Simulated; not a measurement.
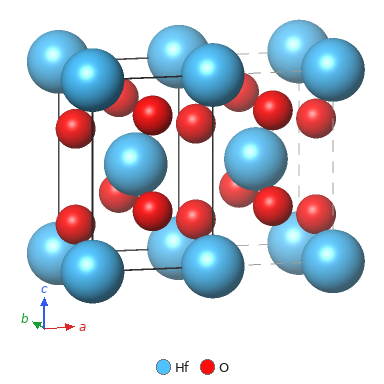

Spheres-only model, viewed slightly off an axis. A block of 2×1×1 cells is shown, with one conventional unit cell in solid outline.

HfO₂, space group P4_2/nmc (No. 137), a = 3.43 Å, b = 3.43 Å, c = 5.33 Å, α = 90.00°, β = 90.00°, γ = 90.00°.

Setup: DFT, HSE06, plane waves, PAW; E_cut = 420 eV, a 4×4×4 k-point mesh, no spin polarisation.

Q: What does the calculation say: metal or gapped?

A: An insulator at this level, with a gap of 6.36 eV, indirect; the smallest direct gap is 6.45 eV.

Q: Would the cell expand or shrink if it could?

A: The computed pressure is 17.9 GPa (compressed: it would expand). The stress isn't hydrostatic: its largest component is 27.3 GPa.

The model was built from a structure listed in the Materials Project. The cell was then strained or its atoms displaced on purpose. It went into a calculation with the program.

At this level of theory the cell isn't at rest (compressed, at 18 GPa), so its distances can differ from those at equilibrium, the more so the softer the solid.

Time and hardware: the HSE06 single point behind this (6 atoms in its input) needed 32 s of wall time on one NVIDIA H100 GPU, with 2 threads of AMD EPYC 7R13 (Zen 3). The host was shared, so the time is rough. The program was a development build.
